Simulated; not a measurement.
# CH3AlF2Se: a spread of methods and bases

Aim: run CH3AlF2Se under a spread of inputs, and see what each costs and gives.

Program: an electronic-structure code, Gaussian basis. Level of theory: the settings change from run to run. These are calculated values, not measurements.

### 1 The molecule

The structure was relaxed beforehand with PBE0-D4 in a triple-zeta def2 set.

SMILES `C[Se][Al]([F])[F]`, 8 atoms, charge 0, spin multiplicity 1.

Atoms are counted from 1 here; the program's logs count them from 0.

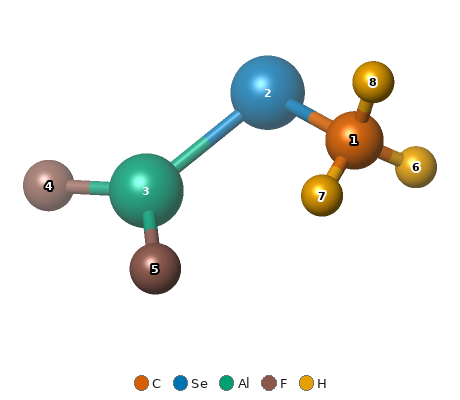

The structure; carbon orange, selenium blue, aluminium teal, fluorine brown, hydrogen amber; atoms are numbered from 1 in the order of the file.

### 2 PBE-QIDH/cc-pVTZ

This run has atoms shaken by 0.08 Å, relativity set to none.

in.yaml

```yaml
crystal:
  periodic: [false, false, false]
  atoms:
    - {symbol: C, position_ang: [-0.636061, -0.126074, 1.312384]}
    - {symbol: Se, position_ang: [0.537779, -1.211736, 0.022249]}
    - {symbol: Al, position_ang: [0.622470, 0.184125, -1.544509]}
    - {symbol: F, position_ang: [1.482101, -0.231727, -2.935239]}
    - {symbol: F, position_ang: [0.048681, 1.578229, -1.410877]}
    - {symbol: H, position_ang: [-1.614422, -0.772723, 1.433804]}
    - {symbol: H, position_ang: [-0.819935, 0.618855, 0.957873]}
    - {symbol: H, position_ang: [-0.072329, -0.191897, 2.121534]}
basis:
  gaussian: {orbitals: cc-pVTZ}
hamiltonian: {xc: {name: PBE-QIDH}, pseudopotentials: {relativity: none}}
```

Launch:

```sh
$ dft run in.yaml --threads 4 --pin off --events-out ev --progress --plain --max-ram 10444MiB
```

Output:

```text
Functional definition: PBE-QIDH
  name "PBE-QIDH"
  cite "Brémond, Sancho-García, Pérez-Jiménez & Adamo, J. Chem. Phys. 141, 031101 (2014) doi:10.1063/1.4890314"
  cite "Perdew, Burke & Ernzerhof, Phys. Rev. Lett. 77, 3865 (1996) doi:10.1103/PhysRevLett.77.3865"
  parameter a = 3^(-1/3)
  parameter c = 1/3
  exchange = (1 - a)*pbe_x + a*exact_x
  correlation = (1 - c)*pbe_c + c*(mp2_os + mp2_ss)
1266 factors; integrals over basis functions are off by at most 8.8e-4 eV
mean field evaluation 1: about -78428.8290 eV, gradient 5.2e1 eV
mean field evaluation 2: about -78428.9499 eV, gradient 5.3e1 eV
mean field evaluation 4: about -78433.5792 eV, gradient 3.0e0 eV
mean field evaluation 8: about -78433.6127 eV, gradient 1.1e-1 eV
mean field evaluation 16: about -78433.6127 eV, gradient 3.6e-5 eV
mean field -78433.61271255 eV, -2882.3821029739 hartree, gradient 5.5e-6 eV, S^2 0.000000; 0 other end points of the search recorded, 0 dependent functions left out
17 core orbitals not correlated: weight in the atoms' cores, before any rotation towards them, 0.999 or more for the frozen orbitals, at most 0.000 for the correlated occupied ones
reference -78433.61272606 eV, -2882.3821034706 hartree; 20, 20 occupied and 172, 172 virtual orbitals, 1266 factors
second order -29.36486222 eV of doubles, -0.00000000 eV of singles
Total energy: -78443.40101347 eV, -2882.7418163981 hartree
```

It took 4.4 s on 4 threads of AMD EPYC 7B13, shared host; peak memory 0.53 GiB.

### 3 B3LYP/aug-cc-pVDZ

This run has charge +1, multiplicity 2, atoms shaken by 0.15 Å, finite nuclei, D3(BJ) dispersion, relativity set to none, high accuracy.

in.yaml

```yaml
crystal:
  periodic: [false, false, false]
  atoms:
    - {symbol: C, position_ang: [-0.323126, -0.270389, 1.026137]}
    - {symbol: Se, position_ang: [0.947079, -1.349223, 0.088836]}
    - {symbol: Al, position_ang: [0.900637, 0.132685, -1.537902]}
    - {symbol: F, position_ang: [1.702666, -0.272502, -2.796669]}
    - {symbol: F, position_ang: [0.495841, 1.560876, -1.380372]}
    - {symbol: H, position_ang: [-1.560662, -0.831695, 1.217451]}
    - {symbol: H, position_ang: [-0.494364, 0.797119, 0.823882]}
    - {symbol: H, position_ang: [0.015183, -0.351286, 2.340619]}
basis:
  gaussian: {orbitals: aug-cc-pVDZ, nuclear_model: gaussian}
total_charge: 1
magnetization: {spin_polarized: true, initial_magnetization: 1}
hamiltonian: {xc: {name: B3LYP}, dispersion: d3bj, pseudopotentials: {relativity: none}}
accuracy: high
```

The command is unchanged.

Output:

```text
Functional definition: B3LYP
  name "B3LYP"
  cite "Stephens, Devlin, Chabalowski & Frisch, J. Phys. Chem. 98, 11623 (1994) doi:10.1021/j100096a001"
  cite "Becke, Phys. Rev. A 38, 3098 (1988) doi:10.1103/PhysRevA.38.3098"
  cite "Lee, Yang & Parr, Phys. Rev. B 37, 785 (1988) doi:10.1103/PhysRevB.37.785"
  cite "Vosko, Wilk & Nusair, Can. J. Phys. 58, 1200 (1980) doi:10.1139/p80-159"
  parameter a0 = 0.2
  parameter ax = 0.72
  parameter ac = 0.81
  exchange = (1 - a0 - ax)*slater_x + ax*b88_x + a0*exact_x
  correlation = (1 - ac)*vwn_rpa_c + ac*lyp_c
3181 factors; integrals over basis functions are off by at most 4.7e-9 eV
mean field evaluation 1: about -78441.3135 eV, gradient 7.3e1 eV
mean field evaluation 2: about -78367.7034 eV, gradient 1.5e2 eV
mean field evaluation 4: about -78459.4968 eV, gradient 1.4e1 eV
mean field evaluation 8: about -78460.5458 eV, gradient 8.5e-1 eV
mean field evaluation 16: about -78460.5506 eV, gradient 2.1e-3 eV
mean field evaluation 32: about -78460.5506 eV, gradient 3.5e-8 eV
mean field -78460.55056129 eV, -2883.3720506561 hartree, gradient 3.5e-8 eV, S^2 0.753873; 0 other end points of the search recorded, 0 dependent functions left out
reference -78460.55061575 eV, -2883.3720526573 hartree; 37, 36 occupied and 122, 123 virtual orbitals, 3181 factors
Total energy: -78460.88647129 eV, -2883.3843951210 hartree
```

Wall time 14 s (4 threads of AMD EPYC 7B13, shared host); peak memory 1.2 GiB.

⟨S²⟩ 0.754.

### 4 LC-wPBE/x2c-TZVPPall

Options: multiplicity 3, high accuracy.

in.yaml

```yaml
crystal:
  periodic: [false, false, false]
  atoms:
    - {symbol: C, position_ang: [-0.615135, -0.234093, 1.272742]}
    - {symbol: Se, position_ang: [0.576783, -1.317875, 0.139014]}
    - {symbol: Al, position_ang: [0.815669, 0.177192, -1.559435]}
    - {symbol: F, position_ang: [1.734989, -0.164787, -2.871255]}
    - {symbol: F, position_ang: [0.060399, 1.634122, -1.485149]}
    - {symbol: H, position_ang: [-1.552232, -0.774521, 1.381212]}
    - {symbol: H, position_ang: [-0.796193, 0.740520, 0.827327]}
    - {symbol: H, position_ang: [-0.132182, -0.117559, 2.239843]}
basis:
  gaussian: {orbitals: x2c-TZVPPall}
magnetization: {spin_polarized: true, initial_magnetization: 2}
hamiltonian: {xc: {name: LC-wPBE}}
accuracy: high
output: {forces: true}
```

Same command.

Output:

```text
Functional definition: LC-wPBE
  name "LC-wPBE"
  cite "Vydrov & Scuseria, J. Chem. Phys. 125, 234109 (2006) doi:10.1063/1.2409292"
  cite "Heyd & Scuseria, J. Chem. Phys. 120, 7274 (2004) doi:10.1063/1.1668634"
  cite "Ernzerhof & Perdew, J. Chem. Phys. 109, 3313 (1998) doi:10.1063/1.476928"
  cite "Perdew, Burke & Ernzerhof, Phys. Rev. Lett. 77, 3865 (1996) doi:10.1103/PhysRevLett.77.3865"
  parent pbe
  parameter omega = 0.4/bohr
  exchange = pbe_x_sr(omega) + exact_x_lr(omega)
  correlation = pbe_c
3750 factors; integrals over basis functions are off by at most 3.7e-8 eV
744 factors; integrals over basis functions are off by at most 2.1e-9 eV
mean field evaluation 1: about -79237.2183 eV, gradient 4.5e1 eV
mean field evaluation 2: about -79235.2080 eV, gradient 5.9e1 eV
mean field evaluation 4: about -79244.3260 eV, gradient 2.2e0 eV
mean field evaluation 8: about -79244.3832 eV, gradient 3.0e-1 eV
mean field evaluation 16: about -79244.4074 eV, gradient 8.4e-2 eV
mean field evaluation 32: about -79244.4109 eV, gradient 2.1e-3 eV
mean field -79244.41087705 eV, -2912.1783859408 hartree, gradient 5.8e-8 eV, S^2 2.009974; 6 other end points of the search recorded, 0 dependent functions left out
the calculation of the forces begins
reference -79244.41087705 eV, -2912.1783859408 hartree; 38, 36 occupied and 187, 189 virtual orbitals, 3750 factors
Total energy: -79244.41087705 eV, -2912.1783859408 hartree
Relativity: scalar
Atom 0 at    -0.615135    -0.234093     1.272742 Å, force     0.452247    -0.015708    -0.684301 eV/Å
Atom 1 at     0.576783    -1.317875     0.139014 Å, force    -0.768290    -2.726116     3.707495 eV/Å
Atom 2 at     0.815669     0.177192    -1.559435 Å, force    -0.037572     2.647767    -2.392687 eV/Å
Atom 3 at     1.734989    -0.164787    -2.871255 Å, force     0.575864    -0.551358    -0.470162 eV/Å
Atom 4 at     0.060399     1.634122    -1.485149 Å, force    -0.493067     0.973974     0.101882 eV/Å
Atom 5 at    -1.552232    -0.774521     1.381212 Å, force     0.098265    -0.195705    -0.019102 eV/Å
Atom 6 at    -0.796193     0.740520     0.827327 Å, force     0.083234     0.069531    -0.227288 eV/Å
Atom 7 at    -0.132182    -0.117559     2.239843 Å, force     0.089319    -0.202383    -0.015838 eV/Å
Dipole moment:    -0.313440    -0.628728     1.109934 e Å
```

Run time: 32 s. Hardware: 4 threads of AMD EPYC 7B13, shared host; peak memory 1.7 GiB.

Largest force 4.666 eV/Å, dipole 6.31 D, ⟨S²⟩ 2.010.

### 5 r2SCANh/def2-SVPD

Set apart from the defaults: charge +1, multiplicity 2, restricted open-shell orbitals, relativity set to none.

in.yaml, as its differences from that of step 4:

```diff
@@ -12,6 +12,6 @@
 basis:
-  gaussian: {orbitals: x2c-TZVPPall}
-magnetization: {spin_polarized: true, initial_magnetization: 2}
-hamiltonian: {xc: {name: LC-wPBE}}
-accuracy: high
+  gaussian: {orbitals: def2-SVPD}
+total_charge: 1
+magnetization: {spin_polarized: false, initial_magnetization: 1}
+hamiltonian: {xc: {name: r2SCANh}, pseudopotentials: {relativity: none}}
 output: {forces: true}
```

Same command.

Output:

```text
Functional definition: r2SCANh
  name "r2SCANh"
  cite "Bursch, Neugebauer, Ehlert & Grimme, J. Chem. Phys. 156, 134105 (2022) doi:10.1063/5.0086040"
  cite "Furness, Kaplan, Ning, Perdew & Sun, J. Phys. Chem. Lett. 11, 8208 (2020) doi:10.1021/acs.jpclett.0c02405"
  cite "Furness, Kaplan, Ning, Perdew & Sun, J. Phys. Chem. Lett. 11, 9248 (2020) doi:10.1021/acs.jpclett.0c03077"
  parent r2scan
  parameter a = 0.1
  parameter k0 = 0.174
  parameter k1 = 0.065
  parameter a1 = 4.9479
  exchange = (1 - a)*r2scan_x(k0 = k0, k1 = k1, a1 = a1) + a*exact_x
  correlation = r2scan_c
1484 factors; integrals over basis functions are off by at most 1.3e-3 eV
mean field evaluation 1: about -78426.6255 eV, gradient 9.5e1 eV
mean field evaluation 2: about -78426.6486 eV, gradient 9.5e1 eV
mean field evaluation 4: about -78440.3115 eV, gradient 3.3e1 eV
mean field evaluation 8: about -78443.0806 eV, gradient 1.4e0 eV
mean field evaluation 16: about -78443.0872 eV, gradient 1.1e-3 eV
mean field evaluation 32: about -78400.3652 eV, gradient 8.6e1 eV
mean field -78443.08716063 eV, -2882.7302825189 hartree, gradient 3.9e-5 eV, S^2 0.750000; 4 other end points of the search recorded, 0 dependent functions left out
the calculation of the forces begins
reference -78443.08719501 eV, -2882.7302837823 hartree; 37, 36 occupied and 118, 119 virtual orbitals, 1484 factors
Total energy: -78443.08719501 eV, -2882.7302837823 hartree
Atom 0 at    -0.615135    -0.234093     1.272742 Å, force     0.327526     0.222286    -0.625774 eV/Å
Atom 1 at     0.576783    -1.317875     0.139014 Å, force    -0.493046    -1.019040     1.712262 eV/Å
Atom 2 at     0.815669     0.177192    -1.559435 Å, force     0.344250     1.770941    -2.119340 eV/Å
Atom 3 at     1.734989    -0.164787    -2.871255 Å, force     0.082721    -0.431473     0.223245 eV/Å
Atom 4 at     0.060399     1.634122    -1.485149 Å, force    -0.207219    -0.170082     0.508607 eV/Å
Atom 5 at    -1.552232    -0.774521     1.381212 Å, force    -0.291690    -0.438703     0.080887 eV/Å
Atom 6 at    -0.796193     0.740520     0.827327 Å, force    -0.017922     0.254346    -0.193915 eV/Å
Atom 7 at    -0.132182    -0.117559     2.239843 Å, force     0.255381    -0.188275     0.414029 eV/Å
Dipole moment:    -0.383067    -0.392716     0.996755 e Å
```

Run time: 12 s. Hardware: 4 threads of AMD EPYC 7B13, shared host; peak memory 0.74 GiB.

Largest force 2.783 eV/Å.

### 6 PBE0-DH/aug-cc-pVDZ

This run has charge -1, multiplicity 2, atoms shaken by 0.08 Å.

in.yaml

```yaml
crystal:
  periodic: [false, false, false]
  atoms:
    - {symbol: C, position_ang: [-0.490234, -0.119983, 1.417748]}
    - {symbol: Se, position_ang: [0.579600, -1.266701, 0.159683]}
    - {symbol: Al, position_ang: [0.777483, 0.198914, -1.486881]}
    - {symbol: F, position_ang: [1.747228, -0.167417, -2.870748]}
    - {symbol: F, position_ang: [0.079853, 1.508059, -1.417494]}
    - {symbol: H, position_ang: [-1.498328, -0.730678, 1.303381]}
    - {symbol: H, position_ang: [-0.808893, 0.669624, 0.877227]}
    - {symbol: H, position_ang: [-0.018016, -0.080001, 2.333568]}
basis:
  gaussian: {orbitals: aug-cc-pVDZ}
total_charge: -1
magnetization: {spin_polarized: true, initial_magnetization: 1}
hamiltonian: {xc: {name: PBE0-DH}}
```

The command is unchanged.

Output:

```text
Functional definition: PBE0-DH
  name "PBE0-DH"
  cite "Brémond & Adamo, J. Chem. Phys. 135, 024106 (2011) doi:10.1063/1.3604569"
  cite "Perdew, Burke & Ernzerhof, Phys. Rev. Lett. 77, 3865 (1996) doi:10.1103/PhysRevLett.77.3865"
  parameter a = 1/2
  parameter c = 1/8
  exchange = (1 - a)*pbe_x + a*exact_x
  correlation = (1 - c)*pbe_c + c*(mp2_os + mp2_ss)
1589 factors; integrals over basis functions are off by at most 7.3e-4 eV
mean field evaluation 1: about -78441.1444 eV, gradient 2.6e1 eV
mean field evaluation 2: about -78441.2050 eV, gradient 2.6e1 eV
mean field evaluation 4: about -78445.0332 eV, gradient 2.1e0 eV
mean field evaluation 8: about -78445.1873 eV, gradient 8.1e-1 eV
mean field evaluation 16: about -78445.3476 eV, gradient 1.8e-1 eV
mean field evaluation 32: about -78445.3564 eV, gradient 2.7e-3 eV
mean field evaluation 64: about -78445.3442 eV, gradient 3.3e-1 eV
mean field evaluation 96: about -78445.1552 eV, gradient 4.2e0 eV
mean field evaluation 128: about -78445.3446 eV, gradient 2.1e-1 eV
mean field -78445.35644938 eV, -2882.8136773424 hartree, gradient 9.5e-6 eV, S^2 0.751442; 10 other end points of the search recorded, 0 dependent functions left out
17 core orbitals not correlated: weight in the atoms' cores, before any rotation towards them, 0.999 or more for the frozen orbitals, at most 0.000 for the correlated occupied ones
reference -78445.35647684 eV, -2882.8136783515 hartree; 21, 20 occupied and 121, 122 virtual orbitals, 1589 factors
second order -26.07130708 eV of doubles, -0.00000000 eV of singles
Total energy: -78448.61539023 eV, -2882.9334412095 hartree
```

It took 32 s on 4 threads of AMD EPYC 7B13, shared host; peak memory 0.79 GiB.

⟨S²⟩ 0.751.

### 7 wB97/aug-cc-pVDZ

Set apart from the defaults: atoms shaken by 0.08 Å, a point charge of 1.00 e beside it, high accuracy.

in.yaml

```yaml
crystal:
  periodic: [false, false, false]
  atoms:
    - {symbol: C, position_ang: [-0.450315, -0.192122, 1.394789]}
    - {symbol: Se, position_ang: [0.586249, -1.368322, 0.178399]}
    - {symbol: Al, position_ang: [0.768569, 0.037359, -1.558924]}
    - {symbol: F, position_ang: [1.657200, -0.082789, -2.949989]}
    - {symbol: F, position_ang: [0.176145, 1.665176, -1.461998]}
    - {symbol: H, position_ang: [-1.352383, -0.599818, 1.359416]}
    - {symbol: H, position_ang: [-0.857522, 0.754573, 0.783309]}
    - {symbol: H, position_ang: [-0.160983, -0.028117, 2.363132]}
basis:
  gaussian: {orbitals: aug-cc-pVDZ, point_charges: [{charge: 1.00, position_ang: [4.665, -0.709, -0.300]}]}
hamiltonian: {xc: {name: wB97}}
accuracy: high
output: {forces: true}
```

Launched as before.

Output:

```text
Functional definition: wB97
  name "wB97"
  cite "Chai & Head-Gordon, J. Chem. Phys. 128, 084106 (2008) doi:10.1063/1.2834918"
  cite "Becke, J. Chem. Phys. 107, 8554 (1997) doi:10.1063/1.475007"
  parameter omega = 0.4/bohr
  parameter cx1 = 1.13116
  parameter cx2 = -2.74915
  parameter cx3 = 12.0900
  parameter cx4 = -5.71642
  parameter css1 = -2.55352
  parameter css2 = 11.8926
  parameter css3 = -26.9452
  parameter css4 = 17.0927
  parameter cos1 = 3.99051
  parameter cos2 = -17.0066
  parameter cos3 = 1.07292
  parameter cos4 = 8.88211
  # The coefficients of nought are those of the uniform gas.
  exchange = spin_sum(e_x_unif_sr(omega)*poly(b97_u_x, 1, cx1, cx2, cx3, cx4)) + exact_x_lr(omega)
  correlation = spin_sum(e_c_pw_same_spin*poly(b97_u_same, 1, css1, css2, css3, css4))
      + integral(e_c_pw_opposite_spin*poly(b97_u_opposite, 1, cos1, cos2, cos3, cos4))
3141 factors; integrals over basis functions are off by at most 4.6e-9 eV
915 factors; integrals over basis functions are off by at most 2.3e-9 eV
mean field evaluation 1: about -78468.1022 eV, gradient 5.5e1 eV
mean field evaluation 2: about -78467.4624 eV, gradient 6.5e1 eV
mean field evaluation 4: about -78473.5904 eV, gradient 2.0e0 eV
mean field evaluation 8: about -78473.6019 eV, gradient 2.2e-1 eV
mean field evaluation 16: about -78473.6022 eV, gradient 1.5e-4 eV
mean field -78473.60221627 eV, -2883.8516901300 hartree, gradient 6.2e-8 eV, S^2 0.000000; 0 other end points of the search recorded, 0 dependent functions left out
the calculation of the forces begins
reference -78473.60221338 eV, -2883.8516900238 hartree; 37, 37 occupied and 122, 122 virtual orbitals, 3141 factors
Total energy: -78473.60221338 eV, -2883.8516900238 hartree
Atom 0 at    -0.450315    -0.192122     1.394789 Å, force     0.924140     3.426853    -5.319863 eV/Å
Atom 1 at     0.586249    -1.368322     0.178399 Å, force     0.371217    -0.228562     1.021612 eV/Å
Atom 2 at     0.768569     0.037359    -1.558924 Å, force    -1.074577     2.641701    -0.267472 eV/Å
Atom 3 at     1.657200    -0.082789    -2.949989 Å, force     0.605219    -0.614448    -0.238218 eV/Å
Atom 4 at     0.176145     1.665176    -1.461998 Å, force     0.313660    -1.452819     0.211291 eV/Å
Atom 5 at    -1.352383    -0.599818     1.359416 Å, force    -4.425469    -2.966569     0.535428 eV/Å
Atom 6 at    -0.857522     0.754573     0.783309 Å, force     1.916562    -1.280176     1.520758 eV/Å
Atom 7 at    -0.160983    -0.028117     2.363132 Å, force     1.537797     0.513168     2.544479 eV/Å
Dipole moment:    -0.780930    -0.260197     0.530334 e Å
```

Wall time 24 s (4 threads of AMD EPYC 7B13, shared host); peak memory 1.2 GiB.

Largest force 6.395 eV/Å, dipole 4.70 D.

### 8 B97/def2-mTZVPP

Options: finite nuclei, a point charge of -1.00 e beside it.

in.yaml

```yaml
crystal:
  periodic: [false, false, false]
  atoms:
    - {symbol: C, position_ang: [-0.615135, -0.234093, 1.272742]}
    - {symbol: Se, position_ang: [0.576783, -1.317875, 0.139014]}
    - {symbol: Al, position_ang: [0.815669, 0.177192, -1.559435]}
    - {symbol: F, position_ang: [1.734989, -0.164787, -2.871255]}
    - {symbol: F, position_ang: [0.060399, 1.634122, -1.485149]}
    - {symbol: H, position_ang: [-1.552232, -0.774521, 1.381212]}
    - {symbol: H, position_ang: [-0.796193, 0.740520, 0.827327]}
    - {symbol: H, position_ang: [-0.132182, -0.117559, 2.239843]}
basis:
  gaussian: {orbitals: def2-mTZVPP, nuclear_model: gaussian, point_charges: [{charge: -1.00, position_ang: [6.265, -0.270, 0.037]}]}
hamiltonian: {xc: {name: B97}}
```

Same command.

Output:

```text
Functional definition: B97
  name "B97"
  cite "Becke, J. Chem. Phys. 107, 8554 (1997) doi:10.1063/1.475007"
  parameter cx = 0.1943
  parameter cx0 = 0.8094
  parameter cx1 = 0.5073
  parameter cx2 = 0.7481
  parameter css0 = 0.1737
  parameter css1 = 2.3487
  parameter css2 = -2.4868
  parameter cos0 = 0.9454
  parameter cos1 = 0.7471
  parameter cos2 = -4.5961
  exchange = spin_sum(e_x_unif_s*poly(b97_u_x, cx0, cx1, cx2)) + cx*exact_x
  correlation = spin_sum(e_c_pw_same_spin*poly(b97_u_same, css0, css1, css2))
      + integral(e_c_pw_opposite_spin*poly(b97_u_opposite, cos0, cos1, cos2))
1306 factors; their error is unknown
mean field evaluation 1: about -78460.0099 eV, gradient 6.7e1 eV
mean field evaluation 2: about -78447.6163 eV, gradient 1.1e2 eV
mean field evaluation 4: about -78467.4588 eV, gradient 4.3e0 eV
mean field evaluation 8: about -78467.7692 eV, gradient 2.6e-1 eV
mean field evaluation 16: about -78467.7692 eV, gradient 3.7e-5 eV
mean field -78467.76924060 eV, -2883.6373322279 hartree, gradient 3.7e-5 eV, S^2 0.000000; 0 other end points of the search recorded, 0 dependent functions left out
reference -78467.76926646 eV, -2883.6373331780 hartree; 37, 37 occupied and 103, 103 virtual orbitals, 1306 factors
Total energy: -78467.76926646 eV, -2883.6373331780 hartree
```

Wall time 2.7 s (4 threads of AMD EPYC 7B13, shared host).

[end of part 1 of 2]
